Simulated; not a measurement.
# C₂F (quartet): PBE, r2SCAN, PBE0, B3LYP, wB97M-V, B2PLYP over vertical spin and charge gaps, cc-pVTZ

Aim: run C₂F (quartet) with these functionals over vertical spin and charge gaps, and hold them against the top wave-function level at the same points.

Program: an electronic-structure code, Gaussian basis. Level of theory: cc-pVTZ, all electrons in the functionals, frozen cores in the correlation of double hybrids and RPA. These are calculated values, not measurements.

To be run: PBE, r2SCAN, PBE0, B3LYP, wB97M-V, B2PLYP, at charge 0, quartet; charge 0, doublet; charge 0, sextet; charge 1, triplet; charge 1, quintet.

8 further runs of the same task are left out: 3 for a known fault of the program, 5 set aside as unsound or not needed. Runs told in other sessions of the task aren't counted.

### 1 What is computed

The geometry is a PBE0/def2-TZVP stationary point (not a proven minimum).

3 atoms, charge 0, spin multiplicity 4.

Atoms are counted from 1 here; the program's logs count them from 0.

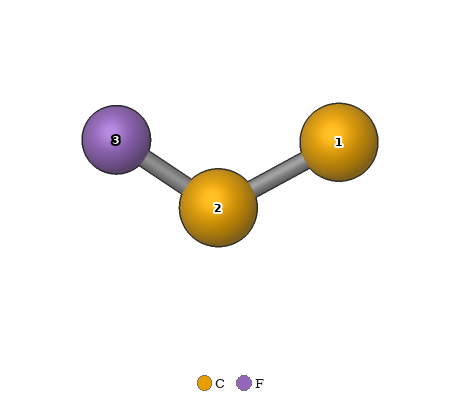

The structure; carbon amber, fluorine purple; atoms are numbered from 1 in the order of the file.

No dispersion term is added; wB97M-V holds VV10 nonlocal correlation. B3LYP takes the VWN-RPA correlation.

The geometry shown and the zero of energy belong to the point charge 0, quartet. The yardstick, UCCSD(T), and other wave-function levels (R restricted, U unrestricted, valence and pair active spaces) come from earlier runs.

### 2 PBE, charge 0, quartet

in.yaml reads:

```yaml
crystal:
  periodic: [false, false, false]
  atoms:
    - {symbol: C, position_ang: [0.000000, -0.230648, 1.382426]}
    - {symbol: C, position_ang: [0.000000, 0.503978, 0.138719]}
    - {symbol: F, position_ang: [0.000000, -0.172798, -0.961661]}
basis:
  gaussian: {orbitals: cc-pVTZ}
magnetization: {spin_polarized: true, initial_magnetization: 3}
hamiltonian: {xc: {name: PBE}}
output: {orbitals: {seedname: orbitals}}
```

Launch:

```console
> dft run in.yaml --threads 2 --pin off --events-out ev --progress --plain --max-ram 24576MiB --backend cuda --devices 0, --max-vram 18GiB
```

What it wrote, cut to the lines that bear on the results:

```text
Functional definition: PBE
  name "PBE"
  cite "Perdew, Burke & Ernzerhof, Phys. Rev. Lett. 77, 3865 (1996) doi:10.1103/PhysRevLett.77.3865"
  parent pbe
[...]
474 factors; their error is unknown
[...]
mean field -4778.96719782 eV, -175.6238052197 hartree, gradient 3.6e-5 eV, S^2 3.753643; 4 other end points of the search recorded, 0 dependent functions left out
reference -4778.96722402 eV, -175.6238061826 hartree; 12, 9 occupied and 78, 81 virtual orbitals, 474 factors
Total energy: -4778.96722402 eV, -175.6238061826 hartree
```

It took 6.5 s on 1 × H100 (card shared with other runs) with 2 threads of AMD EPYC 7R13, shared host; peak host memory 0.76 GiB.

From the report: ⟨S²⟩ of the determinant 3.754 (pure quartet: 3.75).

### 3 PBE, charge 0, doublet

Edit in.yaml of step 2 so:

```diff
@@ -8,3 +8,3 @@
   gaussian: {orbitals: cc-pVTZ}
-magnetization: {spin_polarized: true, initial_magnetization: 3}
+magnetization: {spin_polarized: true, initial_magnetization: 1}
 hamiltonian: {xc: {name: PBE}}
```

Launched as before.

What it wrote, cut to the lines that bear on the results:

```text
Functional definition: PBE
  name "PBE"
  cite "Perdew, Burke & Ernzerhof, Phys. Rev. Lett. 77, 3865 (1996) doi:10.1103/PhysRevLett.77.3865"
  parent pbe
[...]
474 factors; their error is unknown
[...]
mean field -4780.13651727 eV, -175.6667769166 hartree, gradient 3.1e-6 eV, S^2 0.793051; 8 other end points of the search recorded, 0 dependent functions left out
reference -4780.13654108 eV, -175.6667777916 hartree; 11, 10 occupied and 79, 80 virtual orbitals, 474 factors
Total energy: -4780.13654108 eV, -175.6667777916 hartree
```

Run time: 6 s. Hardware: 1 × H100 (card shared with other runs) with 2 threads of AMD EPYC 7R13, shared host; peak host memory 0.76 GiB.

From the report: ⟨S²⟩ of the determinant 0.793 (pure doublet: 0.75).

From charge 0, quartet: -112.8 kJ/mol.

### 4 PBE, charge 0, sextet

Edit in.yaml of step 3 so:

```diff
@@ -8,3 +8,3 @@
   gaussian: {orbitals: cc-pVTZ}
-magnetization: {spin_polarized: true, initial_magnetization: 1}
+magnetization: {spin_polarized: true, initial_magnetization: 5}
 hamiltonian: {xc: {name: PBE}}
```

Launched as before.

What it wrote, cut to the lines that bear on the results:

```text
Functional definition: PBE
  name "PBE"
  cite "Perdew, Burke & Ernzerhof, Phys. Rev. Lett. 77, 3865 (1996) doi:10.1103/PhysRevLett.77.3865"
  parent pbe
[...]
474 factors; their error is unknown
[...]
mean field -4774.88883866 eV, -175.4739282849 hartree, gradient 2.7e-5 eV, S^2 8.753177; 0 other end points of the search recorded, 0 dependent functions left out
reference -4774.88886625 eV, -175.4739292987 hartree; 13, 8 occupied and 77, 82 virtual orbitals, 474 factors
Total energy: -4774.88886625 eV, -175.4739292987 hartree
```

Run time: 3.2 s. Hardware: 1 × H100 (card shared with other runs) with 2 threads of AMD EPYC 7R13, shared host; peak host memory 0.76 GiB.

From the report: ⟨S²⟩ of the determinant 8.753 (pure sextet: 8.75).

From charge 0, quartet: +393.5 kJ/mol.

### 5 PBE, charge 1, triplet

Edit in.yaml of step 4 so:

```diff
@@ -8,3 +8,4 @@
   gaussian: {orbitals: cc-pVTZ}
-magnetization: {spin_polarized: true, initial_magnetization: 5}
+total_charge: 1
+magnetization: {spin_polarized: true, initial_magnetization: 2}
 hamiltonian: {xc: {name: PBE}}
```

The command is unchanged.

What it wrote, cut to the lines that bear on the results:

```text
Functional definition: PBE
  name "PBE"
  cite "Perdew, Burke & Ernzerhof, Phys. Rev. Lett. 77, 3865 (1996) doi:10.1103/PhysRevLett.77.3865"
  parent pbe
[...]
474 factors; their error is unknown
[...]
mean field -4769.52300539 eV, -175.2767375493 hartree, gradient 4.2e-5 eV, S^2 2.059897; 0 other end points of the search recorded, 0 dependent functions left out
reference -4769.52302473 eV, -175.2767382601 hartree; 11, 9 occupied and 79, 81 virtual orbitals, 474 factors
Total energy: -4769.52302473 eV, -175.2767382601 hartree
```

It took 8 s on 1 × H100 (card shared with other runs) with 2 threads of AMD EPYC 7R13, shared host; peak host memory 0.76 GiB.

From the report: ⟨S²⟩ of the determinant 2.060 (pure triplet: 2.00).

From charge 0, quartet: +911.2 kJ/mol.

### 6 PBE, charge 1, quintet

Edit in.yaml of step 5 so:

```diff
@@ -9,3 +9,3 @@
 total_charge: 1
-magnetization: {spin_polarized: true, initial_magnetization: 2}
+magnetization: {spin_polarized: true, initial_magnetization: 4}
 hamiltonian: {xc: {name: PBE}}
```

Launched as before.

What it wrote, cut to the lines that bear on the results:

```text
Functional definition: PBE
  name "PBE"
  cite "Perdew, Burke & Ernzerhof, Phys. Rev. Lett. 77, 3865 (1996) doi:10.1103/PhysRevLett.77.3865"
  parent pbe
[...]
474 factors; their error is unknown
[...]
mean field -4767.50866140 eV, -175.2027117730 hartree, gradient 2.5e-5 eV, S^2 6.002565; 0 other end points of the search recorded, 0 dependent functions left out
reference -4767.50868378 eV, -175.2027125953 hartree; 12, 8 occupied and 78, 82 virtual orbitals, 474 factors
Total energy: -4767.50868378 eV, -175.2027125953 hartree
```

It took 2.4 s on 1 × H100 (card shared with other runs) with 2 threads of AMD EPYC 7R13, shared host; peak host memory 0.77 GiB.

From the report: ⟨S²⟩ of the determinant 6.003 (pure quintet: 6.00).

From charge 0, quartet: +1105.6 kJ/mol.

### 7 r2SCAN, charge 0, quartet

Edit in.yaml of step 6 so:

```diff
@@ -8,5 +8,3 @@
   gaussian: {orbitals: cc-pVTZ}
-total_charge: 1
-magnetization: {spin_polarized: true, initial_magnetization: 4}
-hamiltonian: {xc: {name: PBE}}
-output: {orbitals: {seedname: orbitals}}
+magnetization: {spin_polarized: true, initial_magnetization: 3}
+hamiltonian: {xc: {name: r2SCAN}}
```

The command is unchanged.

What it wrote, cut to the lines that bear on the results:

```text
Functional definition: r2SCAN
  name "r2SCAN"
  cite "Furness, Kaplan, Ning, Perdew & Sun, J. Phys. Chem. Lett. 11, 8208 (2020) doi:10.1021/acs.jpclett.0c02405"
  cite "Furness, Kaplan, Ning, Perdew & Sun, J. Phys. Chem. Lett. 11, 9248 (2020) doi:10.1021/acs.jpclett.0c03077"
  parent r2scan
[...]
474 factors; their error is unknown
[...]
mean field -4781.91115616 eV, -175.7319936933 hartree, gradient 2.7e-5 eV, S^2 3.757611; 1 other end points of the search recorded, 0 dependent functions left out
reference -4781.91116284 eV, -175.7319939386 hartree; 12, 9 occupied and 78, 81 virtual orbitals, 474 factors
Total energy: -4781.91116284 eV, -175.7319939386 hartree
```

Run time: 4.7 s. Hardware: 1 × H100 (card shared with other runs) with 2 threads of AMD EPYC 7R13, shared host; peak host memory 0.78 GiB.

From the report: ⟨S²⟩ of the determinant 3.758 (pure quartet: 3.75).

### 8 r2SCAN, charge 0, doublet

Edit in.yaml of step 7 so:

```diff
@@ -8,3 +8,3 @@
   gaussian: {orbitals: cc-pVTZ}
-magnetization: {spin_polarized: true, initial_magnetization: 3}
+magnetization: {spin_polarized: true, initial_magnetization: 1}
 hamiltonian: {xc: {name: r2SCAN}}
```

Launched as before.

What it wrote, cut to the lines that bear on the results:

```text
Functional definition: r2SCAN
  name "r2SCAN"
  cite "Furness, Kaplan, Ning, Perdew & Sun, J. Phys. Chem. Lett. 11, 8208 (2020) doi:10.1021/acs.jpclett.0c02405"
  cite "Furness, Kaplan, Ning, Perdew & Sun, J. Phys. Chem. Lett. 11, 9248 (2020) doi:10.1021/acs.jpclett.0c03077"
  parent r2scan
[...]
474 factors; their error is unknown
[...]
mean field -4782.87897054 eV, -175.7675602154 hartree, gradient 5.9e-6 eV, S^2 0.900229; 7 other end points of the search recorded, 0 dependent functions left out
reference -4782.87897688 eV, -175.7675604486 hartree; 11, 10 occupied and 79, 80 virtual orbitals, 474 factors
Total energy: -4782.87897688 eV, -175.7675604486 hartree
```

It took 8 s on 1 × H100 (card shared with other runs) with 2 threads of AMD EPYC 7R13, shared host; peak host memory 0.78 GiB.

From the report: ⟨S²⟩ of the determinant 0.900 (pure doublet: 0.75).

From charge 0, quartet: -93.4 kJ/mol.

### 9 r2SCAN, charge 0, sextet

Edit in.yaml of step 8 so:

```diff
@@ -8,3 +8,4 @@
   gaussian: {orbitals: cc-pVTZ}
-magnetization: {spin_polarized: true, initial_magnetization: 1}
+magnetization: {spin_polarized: true, initial_magnetization: 5}
 hamiltonian: {xc: {name: r2SCAN}}
+output: {forces: true}
```

The command is unchanged.

What it wrote:

```text
Functional definition: r2SCAN
  name "r2SCAN"
  cite "Furness, Kaplan, Ning, Perdew & Sun, J. Phys. Chem. Lett. 11, 8208 (2020) doi:10.1021/acs.jpclett.0c02405"
  cite "Furness, Kaplan, Ning, Perdew & Sun, J. Phys. Chem. Lett. 11, 9248 (2020) doi:10.1021/acs.jpclett.0c03077"
  parent r2scan
  parameter k0 = 0.174
  parameter k1 = 0.065
  parameter a1 = 4.9479
  exchange = r2scan_x(k0 = k0, k1 = k1, a1 = a1)
  correlation = r2scan_c
474 factors; their error is unknown
mean field evaluation 1: about -4775.5674 eV, gradient 2.1e1 eV
mean field evaluation 2: about -4774.2845 eV, gradient 3.4e1 eV
mean field evaluation 4: about -4778.4518 eV, gradient 2.2e0 eV
mean field evaluation 8: about -4778.4517 eV, gradient 1.8e-1 eV
mean field evaluation 16: about -4778.4518 eV, gradient 4.0e-5 eV
mean field -4778.45183202 eV, -175.6048658758 hartree, gradient 4.0e-5 eV, S^2 8.755998; 0 other end points of the search recorded, 0 dependent functions left out
the calculation of the forces begins
reference -4778.45183965 eV, -175.6048661563 hartree; 13, 8 occupied and 77, 82 virtual orbitals, 474 factors
Total energy: -4778.45183965 eV, -175.6048661563 hartree
Atom 0 at     0.000000    -0.230648     1.382426 Å, force    -0.000000    -1.657906     2.742556 eV/Å
Atom 1 at     0.000000     0.503978     0.138719 Å, force    -0.000000     2.602097    -1.277115 eV/Å
Atom 2 at     0.000000    -0.172798    -0.961661 Å, force     0.000000    -0.944191    -1.465441 eV/Å
Dipole moment:    -0.000000    -0.016933     0.097174 e Å
```

It took 2.6 s on 1 × H100 (card shared with other runs) with 2 threads of AMD EPYC 7R13, shared host; peak host memory 0.77 GiB.

From the report: ⟨S²⟩ of the determinant 8.756 (pure sextet: 8.75).

From charge 0, quartet: +333.8 kJ/mol.

### 10 r2SCAN, charge 1, triplet

Edit in.yaml of step 9 so:

```diff
@@ -8,3 +8,4 @@
   gaussian: {orbitals: cc-pVTZ}
-magnetization: {spin_polarized: true, initial_magnetization: 5}
+total_charge: 1
+magnetization: {spin_polarized: true, initial_magnetization: 2}
 hamiltonian: {xc: {name: r2SCAN}}
```

Launched as before.

What it wrote:

```text
Functional definition: r2SCAN
  name "r2SCAN"
  cite "Furness, Kaplan, Ning, Perdew & Sun, J. Phys. Chem. Lett. 11, 8208 (2020) doi:10.1021/acs.jpclett.0c02405"
  cite "Furness, Kaplan, Ning, Perdew & Sun, J. Phys. Chem. Lett. 11, 9248 (2020) doi:10.1021/acs.jpclett.0c03077"
  parent r2scan
  parameter k0 = 0.174
  parameter k1 = 0.065
  parameter a1 = 4.9479
  exchange = r2scan_x(k0 = k0, k1 = k1, a1 = a1)
  correlation = r2scan_c
474 factors; their error is unknown
mean field evaluation 1: about -4764.1215 eV, gradient 5.1e1 eV
mean field evaluation 2: about -4587.1090 eV, gradient 1.8e2 eV
mean field evaluation 4: about -4771.7953 eV, gradient 1.2e1 eV
mean field evaluation 8: about -4772.3269 eV, gradient 5.3e-1 eV
mean field evaluation 16: about -4772.3193 eV, gradient 5.0e-4 eV
mean field -4772.31925547 eV, -175.3794978444 hartree, gradient 4.1e-5 eV, S^2 2.203492; 0 other end points of the search recorded, 0 dependent functions left out
the calculation of the forces begins
reference -4772.31926193 eV, -175.3794980818 hartree; 11, 9 occupied and 79, 81 virtual orbitals, 474 factors
Total energy: -4772.31926193 eV, -175.3794980818 hartree
Atom 0 at     0.000000    -0.230648     1.382426 Å, force    -0.000000     1.355253    -0.398268 eV/Å
Atom 1 at     0.000000     0.503978     0.138719 Å, force     0.000000    -3.766296    -1.463650 eV/Å
Atom 2 at     0.000000    -0.172798    -0.961661 Å, force     0.000000     2.411043     1.861919 eV/Å
Dipole moment:    -0.000000     0.153332     0.411002 e Å
```

It took 11 s on 1 × H100 (card shared with other runs) with 2 threads of AMD EPYC 7R13, shared host; peak host memory 0.78 GiB.

From the report: ⟨S²⟩ of the determinant 2.203 (pure triplet: 2.00).

From charge 0, quartet: +925.5 kJ/mol.

### 11 r2SCAN, charge 1, quintet

Edit in.yaml of step 10 so:

```diff
@@ -9,3 +9,3 @@
 total_charge: 1
-magnetization: {spin_polarized: true, initial_magnetization: 2}
+magnetization: {spin_polarized: true, initial_magnetization: 4}
 hamiltonian: {xc: {name: r2SCAN}}
```

Launched as before.

What it wrote:

```text
Functional definition: r2SCAN
  name "r2SCAN"
  cite "Furness, Kaplan, Ning, Perdew & Sun, J. Phys. Chem. Lett. 11, 8208 (2020) doi:10.1021/acs.jpclett.0c02405"
  cite "Furness, Kaplan, Ning, Perdew & Sun, J. Phys. Chem. Lett. 11, 9248 (2020) doi:10.1021/acs.jpclett.0c03077"
  parent r2scan
  parameter k0 = 0.174
  parameter k1 = 0.065
  parameter a1 = 4.9479
  exchange = r2scan_x(k0 = k0, k1 = k1, a1 = a1)
  correlation = r2scan_c
474 factors; their error is unknown
mean field evaluation 1: about -4763.0962 eV, gradient 5.0e1 eV
mean field evaluation 2: about -4647.1698 eV, gradient 1.6e2 eV
mean field evaluation 4: about -4770.5367 eV, gradient 8.2e0 eV
mean field evaluation 8: about -4770.7977 eV, gradient 4.8e-2 eV
mean field evaluation 16: about -4770.7824 eV, gradient 7.7e-5 eV
mean field -4770.78236441 eV, -175.3230181395 hartree, gradient 7.7e-5 eV, S^2 6.004709; 0 other end points of the search recorded, 0 dependent functions left out
the calculation of the forces begins
reference -4770.78237156 eV, -175.3230184023 hartree; 12, 8 occupied and 78, 82 virtual orbitals, 474 factors
Total energy: -4770.78237156 eV, -175.3230184023 hartree
Atom 0 at     0.000000    -0.230648     1.382426 Å, force    -0.000000     0.991447    -1.148946 eV/Å
Atom 1 at     0.000000     0.503978     0.138719 Å, force     0.000000    -2.518111    -0.758465 eV/Å
Atom 2 at     0.000000    -0.172798    -0.961661 Å, force     0.000000     1.526665     1.907411 eV/Å
Dipole moment:    -0.000000     0.073039     0.573360 e Å
```

Run time: 2.1 s. Hardware: 1 × H100 (card shared with other runs) with 2 threads of AMD EPYC 7R13, shared host; peak host memory 0.79 GiB.

From the report: ⟨S²⟩ of the determinant 6.005 (pure quintet: 6.00).

From charge 0, quartet: +1073.8 kJ/mol.

### 12 PBE0, charge 0, quartet

Edit in.yaml of step 11 so:

```diff
@@ -8,5 +8,4 @@
   gaussian: {orbitals: cc-pVTZ}
-total_charge: 1
-magnetization: {spin_polarized: true, initial_magnetization: 4}
-hamiltonian: {xc: {name: r2SCAN}}
-output: {forces: true}
+magnetization: {spin_polarized: true, initial_magnetization: 3}
+hamiltonian: {xc: {name: PBE0}}
+output: {orbitals: {seedname: orbitals}}
```

Launched as before.

What it wrote, cut to the lines that bear on the results:

```text
Functional definition: PBE0
  name "PBE0"
  cite "Adamo & Barone, J. Chem. Phys. 110, 6158 (1999) doi:10.1063/1.478522"
  cite "Perdew, Burke & Ernzerhof, Phys. Rev. Lett. 77, 3865 (1996) doi:10.1103/PhysRevLett.77.3865"
  parent pbe
[...]
492 factors; their error is unknown
[...]
mean field -4778.89251256 eV, -175.6210605869 hartree, gradient 4.0e-5 eV, S^2 3.754928; 1 other end points of the search recorded, 0 dependent functions left out
reference -4778.89253216 eV, -175.6210613071 hartree; 12, 9 occupied and 78, 81 virtual orbitals, 492 factors
Total energy: -4778.89253216 eV, -175.6210613071 hartree
```

Wall time 5.5 s (1 × H100 (card shared with other runs) with 2 threads of AMD EPYC 7R13, shared host); peak host memory 0.78 GiB.

From the report: ⟨S²⟩ of the determinant 3.755 (pure quartet: 3.75).

### 13 PBE0, charge 0, doublet

Edit in.yaml of step 12 so:

```diff
@@ -8,3 +8,3 @@
   gaussian: {orbitals: cc-pVTZ}
-magnetization: {spin_polarized: true, initial_magnetization: 3}
+magnetization: {spin_polarized: true, initial_magnetization: 1}
 hamiltonian: {xc: {name: PBE0}}
```

Same command.

What it wrote, cut to the lines that bear on the results:

```text
Functional definition: PBE0
  name "PBE0"
  cite "Adamo & Barone, J. Chem. Phys. 110, 6158 (1999) doi:10.1063/1.478522"
  cite "Perdew, Burke & Ernzerhof, Phys. Rev. Lett. 77, 3865 (1996) doi:10.1103/PhysRevLett.77.3865"
  parent pbe
[...]
492 factors; their error is unknown
[...]
mean field -4779.86876964 eV, -175.6569373728 hartree, gradient 2.6e-6 eV, S^2 0.884103; 4 other end points of the search recorded, 0 dependent functions left out
reference -4779.86878741 eV, -175.6569380260 hartree; 11, 10 occupied and 79, 80 virtual orbitals, 492 factors
Total energy: -4779.86878741 eV, -175.6569380260 hartree
```

Run time: 4.6 s. Hardware: 1 × H100 (card shared with other runs) with 2 threads of AMD EPYC 7R13, shared host; peak host memory 0.78 GiB.

From the report: ⟨S²⟩ of the determinant 0.884 (pure doublet: 0.75).

From charge 0, quartet: -94.2 kJ/mol.

### 14 PBE0, charge 0, sextet

Edit in.yaml of step 13 so:

```diff
@@ -8,4 +8,4 @@
   gaussian: {orbitals: cc-pVTZ}
-magnetization: {spin_polarized: true, initial_magnetization: 1}
+magnetization: {spin_polarized: true, initial_magnetization: 5}
 hamiltonian: {xc: {name: PBE0}}
-output: {orbitals: {seedname: orbitals}}
+output: {forces: true, orbitals: {seedname: orbitals}}
```

Same command.

What it wrote, cut to the lines that bear on the results:

```text
Functional definition: PBE0
  name "PBE0"
  cite "Adamo & Barone, J. Chem. Phys. 110, 6158 (1999) doi:10.1063/1.478522"
  cite "Perdew, Burke & Ernzerhof, Phys. Rev. Lett. 77, 3865 (1996) doi:10.1103/PhysRevLett.77.3865"
  parent pbe
[...]
492 factors; their error is unknown
[...]
mean field -4775.23507661 eV, -175.4866522949 hartree, gradient 3.5e-5 eV, S^2 8.753981; 0 other end points of the search recorded, 0 dependent functions left out
[...]
reference -4775.23509786 eV, -175.4866530758 hartree; 13, 8 occupied and 77, 82 virtual orbitals, 492 factors
Total energy: -4775.23509786 eV, -175.4866530758 hartree
Atom 0 at     0.000000    -0.230648     1.382426 Å, force    -0.000000    -1.556769     2.614558 eV/Å
Atom 1 at     0.000000     0.503978     0.138719 Å, force     0.000000     2.191535    -1.605299 eV/Å
Atom 2 at     0.000000    -0.172798    -0.961661 Å, force    -0.000000    -0.634766    -1.009259 eV/Å
Dipole moment:    -0.000000    -0.011045     0.098591 e Å
```

Run time: 2.7 s. Hardware: 1 × H100 (card shared with other runs) with 2 threads of AMD EPYC 7R13, shared host; peak host memory 0.79 GiB.

From the report: ⟨S²⟩ of the determinant 8.754 (pure sextet: 8.75).

From charge 0, quartet: +352.9 kJ/mol.

### 15 PBE0, charge 1, triplet

Edit in.yaml of step 14 so:

```diff
@@ -8,3 +8,4 @@
   gaussian: {orbitals: cc-pVTZ}
-magnetization: {spin_polarized: true, initial_magnetization: 5}
+total_charge: 1
+magnetization: {spin_polarized: true, initial_magnetization: 2}
 hamiltonian: {xc: {name: PBE0}}
```

Same command.

What it wrote, cut to the lines that bear on the results:

```text
Functional definition: PBE0
  name "PBE0"
  cite "Adamo & Barone, J. Chem. Phys. 110, 6158 (1999) doi:10.1063/1.478522"
  cite "Perdew, Burke & Ernzerhof, Phys. Rev. Lett. 77, 3865 (1996) doi:10.1103/PhysRevLett.77.3865"
  parent pbe
[...]
492 factors; their error is unknown
[...]
mean field -4769.25577815 eV, -175.2669171292 hartree, gradient 1.4e-5 eV, S^2 2.174134; 0 other end points of the search recorded, 0 dependent functions left out
[...]
reference -4769.25579276 eV, -175.2669176662 hartree; 11, 9 occupied and 79, 81 virtual orbitals, 492 factors
Total energy: -4769.25579276 eV, -175.2669176662 hartree
Atom 0 at     0.000000    -0.230648     1.382426 Å, force     0.000000     1.384227    -0.474964 eV/Å
Atom 1 at     0.000000     0.503978     0.138719 Å, force    -0.000000    -4.038176    -1.811910 eV/Å
Atom 2 at     0.000000    -0.172798    -0.961661 Å, force     0.000000     2.653949     2.286874 eV/Å
Dipole moment:    -0.000000     0.164392     0.413411 e Å
```

Wall time 6 s (1 × H100 (card shared with other runs) with 2 threads of AMD EPYC 7R13, shared host); peak host memory 0.79 GiB.

From the report: ⟨S²⟩ of the determinant 2.174 (pure triplet: 2.00).

From charge 0, quartet: +929.8 kJ/mol.

(Part 1 of 3 ends here.)
